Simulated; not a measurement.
# Atoms in K₃ClO

K₃ClO (space group Pnma, No. 62), with a = 7.285 Å, b = 10.146 Å and c = 7.121 Å. The picture shows the structure after relaxing cell and atoms with PBEsol.

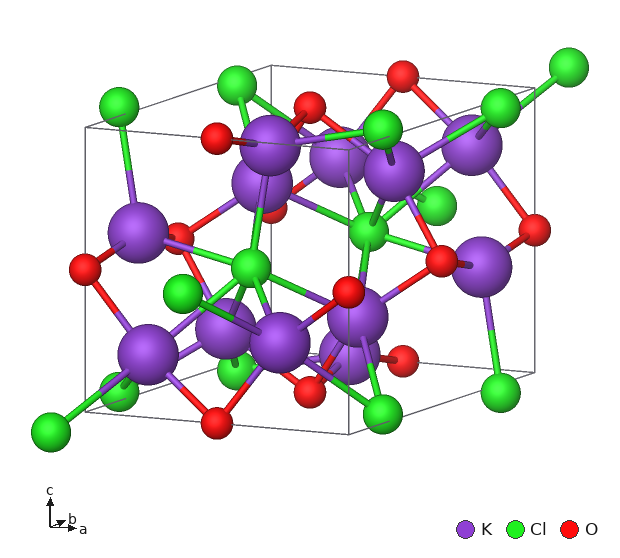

Thin lines mark the conventional cell. Atoms beyond the cell are drawn where they complete the neighbours of those inside.

Of the 12 K atoms in the cell, 4 have two O and two Cl neighbours, two at 2.60 Å and two at 3.15–3.18 Å. The other 8 have three Cl and two O neighbours, two at 2.61–2.62 Å and three at 3.16–3.55 Å, at the corners of a distorted square pyramid. Each Cl is bound to eight K. Each O is bound to six K. Taken together, the bonds run through the whole crystal in three dimensions.

The conventional cell holds 4 formula units in 526.3 Å³, which makes a density of 2.13 g/cm³. The structure is taken as given: this run doesn't tell whether it is the form that the compound takes at room conditions.

Run time: 83 s on 4 threads of Arm Neoverse V2, shared host (cell relaxation, PBEsol, K3ClO, 20 atoms, k-mesh 4×3×4, cutoff 420 eV).
